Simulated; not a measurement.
# Bands of RaF₂ along high-symmetry lines

RaF₂ in the cubic space group Fm3̄m, a = 6.368 Å. The plot shows bands computed with PBEsol (a plane-wave cutoff of 540 eV and 6 × 6 × 6 k-points). Dots are the computed points. Zero is the top of the valence band.

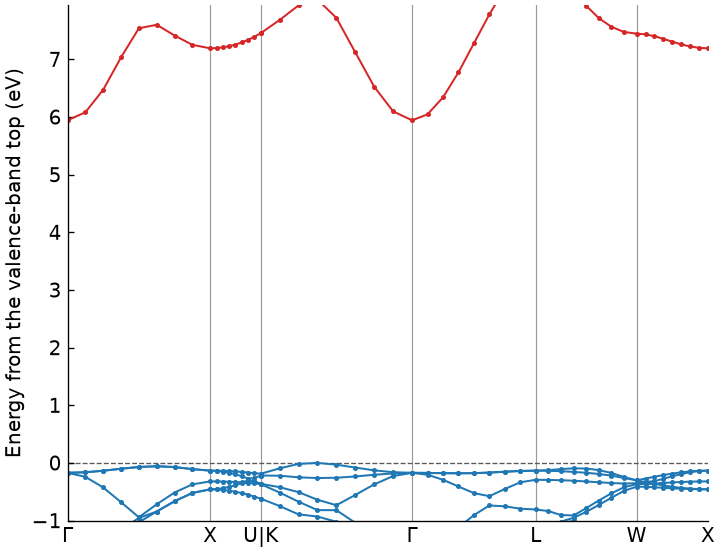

Along this path the valence-band top lies between K and Γ (about 38 % of the way from K) and the conduction-band bottom at Γ. The gap between them is 5.94 eV and indirect; the smallest vertical gap is 6.11 eV, at Γ. PBEsol as a rule gives too small a gap, so the measured one is probably larger.

| point | highest filled (eV) | lowest empty (eV) | difference (eV) |
| --- | --- | --- | --- |
| Γ | −0.17 | 5.94 | 6.11 |
| X | −0.13 | 7.19 | 7.32 |
| U | −0.19 | 7.45 | 7.64 |
| K | −0.19 | 7.45 | 7.64 |
| L | −0.13 | 8.88 | 9.02 |
| W | −0.30 | 7.44 | 7.75 |

Some of these levels lie outside the frame of the plot.

Measured cost: 3.7 s on 4 threads of Arm Neoverse V2, shared host (SCF, dense-mesh levels and bands, from a saved state, PBEsol, RaF2, 3 atoms, k-mesh 6×6×6, cutoff 540 eV, dense mesh 16×16×16). The earlier runs whose files it reads are not counted.
